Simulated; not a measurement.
## What a change does: single-point calculation on GaFe3

System: GaFe3 (Pm-3m, 4 atoms in the cell).
Method of the first run: DFT PBE, scalar-relativistic, plane waves, PAW, spin-polarised.

The structure derives from an entry of the Crystallography Open Database. Text and figures count atoms from 1; the logs count them from 0 in places.

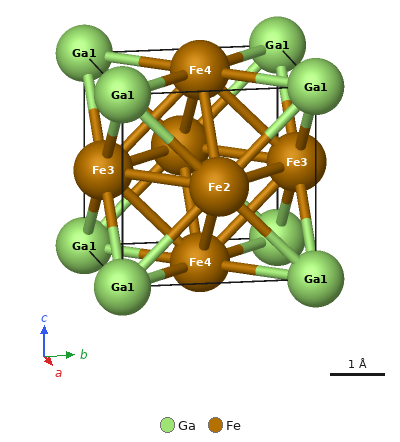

Fig. 1: The structure as given in the input (ball-and-stick view of the cell of the calculation, seen slightly off an axis; atoms are numbered from 1 in the order of the input). Near neighbours in the crystal (not all of them lie inside the picture): Ga has 12 Fe at 2.62 Å; Fe has 8 Fe at 2.62 Å and 4 Ga at 2.62 Å.

**Input, the first run**
```yaml
crystal:
  lattice:
    - [3.7010004599, 0.0, 0.0]
    - [0.0, 3.7010004599, 0.0]
    - [0.0, 0.0, 3.7010004599]
  atoms:
    - { symbol: Ga, position: [0.0, 0.0, 0.0] }
    - { symbol: Fe, position: [0.0, 0.5, 0.5], spin: 2.5 }
    - { symbol: Fe, position: [0.5, 0.0, 0.5], spin: 2.5 }
    - { symbol: Fe, position: [0.5, 0.5, 0.0], spin: 2.5 }
basis:
  ecutwfc: 420
  ecutrho_ratio: 4
kpoints:
  mp_grid: { grid: [10, 10, 10] }
hamiltonian:
  xc: pbe
scf:
  occupations: { method: gaussian, width: 0.05 }
output:
  forces: true
  stress: true
  eigenvalues: true
  populations: true
magnetization:
  spin_polarized: true
```

Command:
```bash
dft run input.yaml --threads 4 --pin off --max-ram 9216MiB --backend cpu --events-out ev --progress --plain --runs-dir out
```

Hardware: 4 threads of Intel Xeon (Sapphire Rapids), 64 GiB of memory available, shared host.

**Output, shortened to warnings, some set-up lines, iterations and results (the first run)**
```
Basis set: ecut = 420 eV, 1021 PW (Γ), exchange–correlation on 50×50×50 points (8 copies of the dense FFT grid, shifted against one another)
Symmetry: 48 space group operations
k-points: 56 of 1000
Initial density: superposition of atomic densities (chi_scale 0.1, normalization cell)
[...]
SCF iter   1: F=—  HF=-17224.163521 eV  |F-HF|=—  |Δ(HF+E_count)|=         —  Δρ=6.20e-2 (↑2.87e-2 ↓6.20e-2)  dr2=2.40e0  dr2_m=2.77e-1  M=7.025 μB ∫|m|=7.370 μB  β_m=0.30  …
SCF iter   2: F=—  HF=-17223.573466 eV  |F-HF|=—  |Δ(HF+E_count)|=   5.90e-1  Δρ=3.63e-2 (↑1.69e-2 ↓3.63e-2)  dr2=5.12e-1  dr2_m=2.50e-1  M=7.126 μB ∫|m|=7.542 μB  β_m=0.42  …
SCF iter   3: F=—  HF=-17224.374827 eV  |F-HF|=—  |Δ(HF+E_count)|=   8.01e-1  Δρ=1.66e-2 (↑1.66e-2 ↓1.64e-2)  dr2=3.03e-1  dr2_m=7.98e-2  M=7.109 μB ∫|m|=7.593 μB  β_m=0.69  …
SCF iter   4: F=—  HF=-17224.939667 eV  |F-HF|=—  |Δ(HF+E_count)|=   5.65e-1  Δρ=1.28e-2 (↑1.28e-2 ↓5.76e-3)  dr2=2.13e-1  dr2_m=1.11e-2  M=7.070 μB ∫|m|=7.625 μB  β_m=0.85  …
SCF iter   5: F=—  HF=-17224.953191 eV  |F-HF|=—  |Δ(HF+E_count)|=         —  Δρ=5.82e-3 (↑3.99e-3 ↓5.82e-3)  dr2=2.61e-2  dr2_m=6.58e-4  M=7.053 μB ∫|m|=7.632 μB  β_m=0.85  …
SCF iter   6: F=—  HF=-17224.963136 eV  |F-HF|=—  |Δ(HF+E_count)|=   9.95e-3  Δρ=4.25e-3 (↑4.25e-3 ↓2.66e-3)  dr2=1.29e-2  dr2_m=8.64e-4  M=7.061 μB ∫|m|=7.653 μB  β_m=0.66  …
SCF iter   7: F=—  HF=-17224.947302 eV  |F-HF|=—  |Δ(HF+E_count)|=   1.58e-2  Δρ=1.26e-3 (↑3.97e-4 ↓1.26e-3)  dr2=1.01e-3  dr2_m=1.29e-4  M=7.059 μB ∫|m|=7.649 μB  β_m=0.83  …
SCF iter   8: F=—  HF=-17224.947531 eV  |F-HF|=—  |Δ(HF+E_count)|=   2.29e-4  Δρ=8.78e-4 (↑8.78e-4 ↓4.17e-4)  dr2=4.17e-4  dr2_m=2.89e-5  M=7.061 μB ∫|m|=7.656 μB  β_m=0.66  …
SCF iter   9: F=—  HF=-17224.947394 eV  |F-HF|=—  |Δ(HF+E_count)|=   1.37e-4  Δρ=2.65e-4 (↑2.65e-4 ↓1.32e-4)  dr2=3.24e-5  dr2_m=3.14e-6  M=7.060 μB ∫|m|=7.655 μB  β_m=0.83  …
SCF iter  10: F=—  HF=-17224.947401 eV  |F-HF|=—  |Δ(HF+E_count)|=   6.71e-6  Δρ=8.33e-5 (↑8.33e-5 ↓3.78e-5)  dr2=6.22e-6  dr2_m=3.65e-7  M=7.060 μB ∫|m|=7.655 μB  β_m=0.90  …
SCF iter  11: F=—  HF=-17224.947399 eV  |F-HF|=—  |Δ(HF+E_count)|=   1.56e-6  Δρ=1.01e-5 (↑8.38e-6 ↓1.01e-5)  dr2=2.22e-7  dr2_m=2.98e-9  M=7.060 μB ∫|m|=7.655 μB  β_m=0.95  …
SCF iter  12: F=—  HF=-17224.947399 eV  |F-HF|=—  |Δ(HF+E_count)|=   1.95e-8  Δρ=2.89e-6 (↑2.89e-6 ↓1.39e-6)  dr2=6.24e-9  dr2_m=9.87e-10  M=7.060 μB ∫|m|=7.655 μB  β_m=0.97  …
SCF iter  13: F=-17224.947399 eV  HF=-17224.947399 eV  |F-HF|=1.19e-9  |Δ(HF+E_count)|=   1.50e-9  Δρ=1.04e-6 (↑7.65e-7 ↓1.04e-6)  dr2=1.47e-9  dr2_m=1.28e-11  M=7.060 μB …
SCF 1 converged in 13 iterations: F = -17224.947399 eV  dr2 = 1.47e-9
SCF converged after 13 iterations
Magnetization: 7.0598 μB (34.0299 up, 26.9701 down)
Absolute magnetization: 7.6494 μB (∫|ρ↑−ρ↓|, with the PAW one-centre terms)
Spin contamination: 0.1651 ħ² per cell (⟨S²⟩ above its minimum at these occupations)
Per-site moments (μB) at R_I (Å): [(-0.11616724699120672, 1.079513540477551), (2.4340429450534082, 1.079513540477551), (2.43404294505341, 1.079513540477551), (2.434042945053408, 1.079513540477551)]
Free energy (F): -17224.947399 eV
Harris-Foulkes:  -17224.947399 eV  (|F-HF|=1.19e-9)
Internal energy: -17224.945747 eV  (E = F + TS)
E sigma→0 (E₀):  -17224.946573 eV
Entropy (-TS):   -0.001652 eV (-0.413 meV/atom)
Fermi energy:    16.234921 eV
--- Per-component energies (eV) ---
  E_band       = -698.663424
  E_kinetic    = 1163.164445
  E_local      = -8145.536173  (includes V_loc(G=0)·N_el)
  E_nonlocal   = 1084.753605
  E_hartree    = 3510.622382
  E_xc         = -421.525613
  E_vxc        = -511.757239  (∫ρ·V_xc dr)
  E_paw        = -6089.674774  (= ΣΔE_a)
  E_vpaw       = -1310.531306  (= ΣTr[D̂ρ^β])
  E_aug_tail   = 0.002273  (compensation charges beyond the density's cutoff)
  E_ewald      = -8326.751893
  E_smearing   = -0.001652  (= −TS)
  E_closure    = -0.000000  (closes the sum)
  Σ components = -17224.947399   (vs F -17224.947399, Δ=0.00e0)
--- Forces (eV/Å), atoms counted from 1 ---
  atom   1  Ga    -0.00000000    -0.00000000    -0.00000000
  atom   2  Fe     0.00000000    -0.00000000    -0.00000000
  atom   3  Fe    -0.00000000    -0.00000000    -0.00000000
  atom   4  Fe     0.00000000     0.00000000     0.00000000
  max |Σ_I F_I| component: 7.65e-29 eV/Å
--- Stress (GPa, compression-positive) ---
       -5.852776       0.000000       0.000000
        0.000000      -5.852776       0.000000
        0.000000       0.000000      -5.852776
  P = ⅓ Tr σ = -5.8528 GPa (-58.528 kbar)
--- Löwdin populations: 4 sites ---
  site symbol       q [e]    m [muB]
     0     Ga     13.9515    -0.3117
     1     Fe     15.5189     2.4799
     2     Fe     15.5189     2.4799
     3     Fe     15.5189     2.4799
  spilling = 0.008062 (of n_electrons = 61.000000)
```

The input of the second run differs as follows (lines with − go, lines with + come):
```diff
-    - { symbol: Fe, position: [0.0, 0.5, 0.5], spin: 2.5 }
-    - { symbol: Fe, position: [0.5, 0.0, 0.5], spin: 2.5 }
-    - { symbol: Fe, position: [0.5, 0.5, 0.0], spin: 2.5 }
+    - { symbol: Fe, position: [0.0, 0.5, 0.5] }
+    - { symbol: Fe, position: [0.5, 0.0, 0.5] }
+    - { symbol: Fe, position: [0.5, 0.5, 0.0] }
-  populations: true
-magnetization:
-  spin_polarized: true
```

Predict how the results change.

With the same functional and potentials, the second run lies 454.8 meV per atom higher. The pressure goes from −5.85 to −19.81 GPa. The SCF takes 8 iterations against 13. The two runs start from different initial densities, which also moves the count.

**Output, shortened to warnings, some set-up lines, iterations and results (the second run)**
```
Basis set: ecut = 420 eV, 1021 PW (Γ), exchange–correlation on 50×50×50 points (8 copies of the dense FFT grid, shifted against one another)
Symmetry: 48 space group operations
k-points: 56 of 1000
Initial density: superposition of atomic densities (neutral atoms: chi_scale 0, normalization atom), corrected by the library's trained network
[...]
SCF iter   1: F=—  HF=-17223.128884 eV  |F-HF|=—  |Δ(HF+E_count)|=         —  Δρ=8.64e-3  dr2=8.97e-3  ethr=1.77e-3  ⟨swp⟩=5.6  Hψ=6731  notcnv=0
SCF iter   2: F=—  HF=-17223.128607 eV  |F-HF|=—  |Δ(HF+E_count)|=   2.76e-4  Δρ=4.06e-3  dr2=1.70e-3  ethr=1.47e-5  ⟨swp⟩=2.0  Hψ=3466  notcnv=0  defer=2
SCF iter   3: F=—  HF=-17223.128223 eV  |F-HF|=—  |Δ(HF+E_count)|=   3.84e-4  Δρ=1.88e-3  dr2=4.22e-4  ethr=2.79e-6  ⟨swp⟩=1.1  Hψ=2034  notcnv=0  defer=2
SCF iter   4: F=—  HF=-17223.128203 eV  |F-HF|=—  |Δ(HF+E_count)|=   1.99e-5  Δρ=5.64e-4  dr2=5.37e-5  ethr=6.92e-7  ⟨swp⟩=1.0  Hψ=2029  notcnv=0  defer=2
SCF iter   5: F=—  HF=-17223.128206 eV  |F-HF|=—  |Δ(HF+E_count)|=   2.35e-6  Δρ=1.08e-4  dr2=4.95e-6  ethr=8.80e-8  ⟨swp⟩=2.0  Hψ=2611  notcnv=0  defer=2
SCF iter   6: F=—  HF=-17223.128205 eV  |F-HF|=—  |Δ(HF+E_count)|=   7.20e-7  Δρ=3.15e-5  dr2=6.13e-7  ethr=8.12e-9  ⟨swp⟩=2.0  Hψ=2732  notcnv=0  defer=2
SCF iter   7: F=—  HF=-17223.128205 eV  |F-HF|=—  |Δ(HF+E_count)|=   2.11e-7  Δρ=1.32e-5  dr2=1.07e-7  ethr=1.64e-10  ⟨swp⟩=7.2  Hψ=8852  notcnv=0
SCF iter   8: F=-17223.128205 eV  HF=-17223.128205 eV  |F-HF|=4.11e-9  |Δ(HF+E_count)|=   1.62e-9  Δρ=3.66e-6  dr2=4.12e-9  ethr=1.64e-10  ⟨swp⟩=4.1  Hψ=6780  notcnv=0
SCF 1 converged in 8 iterations: F = -17223.128205 eV  dr2 = 4.12e-9
SCF converged after 8 iterations
Free energy (F): -17223.128205 eV
Harris-Foulkes:  -17223.128205 eV  (|F-HF|=4.11e-9)
Internal energy: -17223.108525 eV  (E = F + TS)
E sigma→0 (E₀):  -17223.118365 eV
Entropy (-TS):   -0.019680 eV (-4.920 meV/atom)
Fermi energy:    15.979274 eV
--- Per-component energies (eV) ---
  E_band       = -697.847586
  E_kinetic    = 1167.734923
  E_local      = -8143.772187  (includes V_loc(G=0)·N_el)
  E_nonlocal   = 1077.358935
  E_hartree    = 3509.107594
  E_xc         = -421.395232
  E_vxc        = -511.709334  (∫ρ·V_xc dr)
  E_paw        = -6085.392929  (= ΣΔE_a)
  E_vpaw       = -1305.680778  (= ΣTr[D̂ρ^β])
  E_aug_tail   = 0.002265  (compensation charges beyond the density's cutoff)
  E_ewald      = -8326.751893
  E_smearing   = -0.019680  (= −TS)
  E_closure    = 0.000000  (closes the sum)
  Σ components = -17223.128205   (vs F -17223.128205, Δ=0.00e0)
--- Forces (eV/Å), atoms counted from 1 ---
  atom   1  Ga    -0.00000000     0.00000000    -0.00000000
  atom   2  Fe     0.00000000    -0.00000000     0.00000000
  atom   3  Fe     0.00000000    -0.00000000     0.00000000
  atom   4  Fe     0.00000000    -0.00000000     0.00000000
  max |Σ_I F_I| component: 1.95e-28 eV/Å
--- Stress (GPa, compression-positive) ---
      -19.805501       0.000000       0.000000
        0.000000     -19.805501       0.000000
        0.000000       0.000000     -19.805501
  P = ⅓ Tr σ = -19.8055 GPa (-198.055 kbar)
```

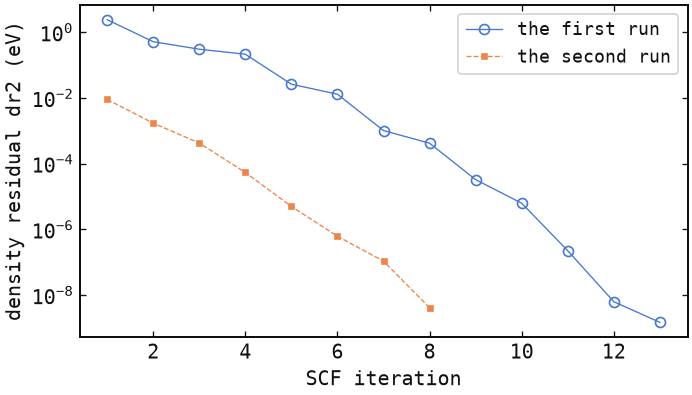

Fig. 2: Convergence of the two runs: density residual dr2 against the SCF iteration. The first run takes 13 iterations in all, and the second run takes 8.

**The two runs side by side**

| quantity | the first run | the second run |
| --- | --- | --- |
| outcome | converged | converged |
| free energy per atom (eV) | −4306.2368 | −4305.7821 |
| energy per atom, smearing taken to zero (eV) | −4306.2366 | −4305.7796 |
| gap on the mesh (eV) | 0.00 | 0.00 |
| net moment of the cell (μB) | 7.06 | – |
| absolute moment of the cell (μB) | 7.65 | – |
| pressure (GPa) | −5.85 | −19.81 |
| largest force (eV/Å) | 0.000 | 0.000 |
| SCF iterations | 13 | 8 |
| irreducible k-points | 56 | 56 |
| plane waves at Γ | 1021 | 1021 |
| wall time (shared host) | 4.3 s | 1.2 s |

For the first run: The cell is under a tension of 5.9 GPa at this level, so it is not at its equilibrium volume. For the second run: The run has no spin polarisation, so a magnetic state may lie lower. The cell is under a tension of 19.8 GPa at this level, so it is not at its equilibrium volume.
